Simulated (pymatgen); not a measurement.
# Diffraction lines of CaFe₂O₄

CaFe₂O₄ is orthorhombic, space group Pnma (No. 62). What is shown is a simulation from the crystal structure: X-rays of 0.4592 Å, from 2° to 12°, kinematic theory, the atoms at rest. Lines under 2 % of the strongest are left out.

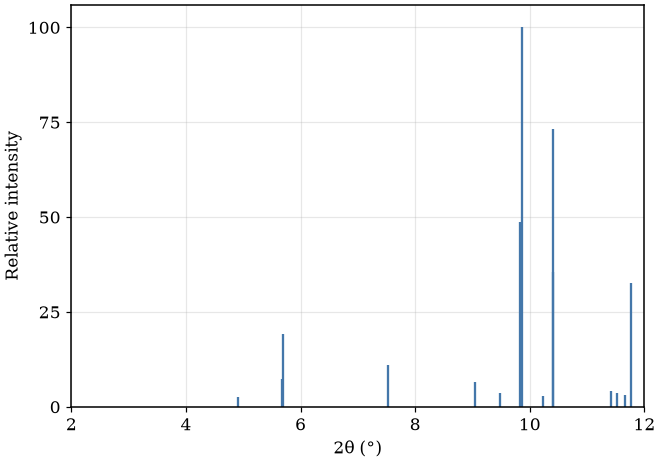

**What d belongs to the highest line, at 2θ = 9.86°?** d = λ / (2 sin θ) = 0.4592 / (2 × sin 4.930°) = 2.672 Å; the planes are (302).

**Where would the line at 10.41° stand with Cu Kα radiation (1.54184 Å)?** The spacing stays at 2.531 Å, so sin θ = 1.54184 / (2 × 2.531) = 0.3045 and 2θ = 35.5°.

Run time: 1.5 s on 1 thread of Arm Neoverse V2, shared host (pymatgen, X-ray powder pattern, CaFe2O4).
